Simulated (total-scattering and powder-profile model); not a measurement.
# Ripples and resolution in the pair distribution function of LiCuSbO₄

LiCuSbO₄, orthorhombic, space group Imma (No. 74); a = 5.859 Å, b = 6.104 Å and c = 9.151 Å (computed by DFT). G(r) was computed from the structure for neutrons, with the data cut at Q = 8 and 35 Å⁻¹.

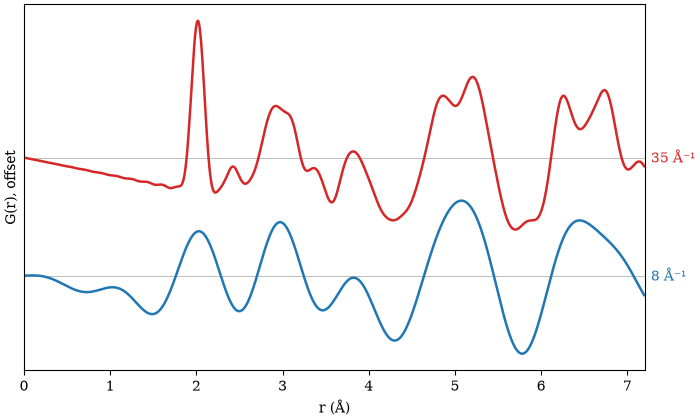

Two distances can be told apart only if they differ by about π/Q_max, which is 0.39 Å at 8 Å⁻¹ and 0.09 Å at 35 Å⁻¹. Sb–O at 2.03 Å and Cu–O at 2.42 Å, two peaks with the longest range of data, run together with the shortest. Thermal motion sets another limit: the pairs at the first distance alone give a peak about 0.17 Å wide, however far the data go. The cut also leaves ripples around every peak, with a period of about 2π/Q_max, 0.79 Å in the lowest curve. They are no distances, though they look like small peaks. The run says nothing on whether this crystal structure is the stable one.
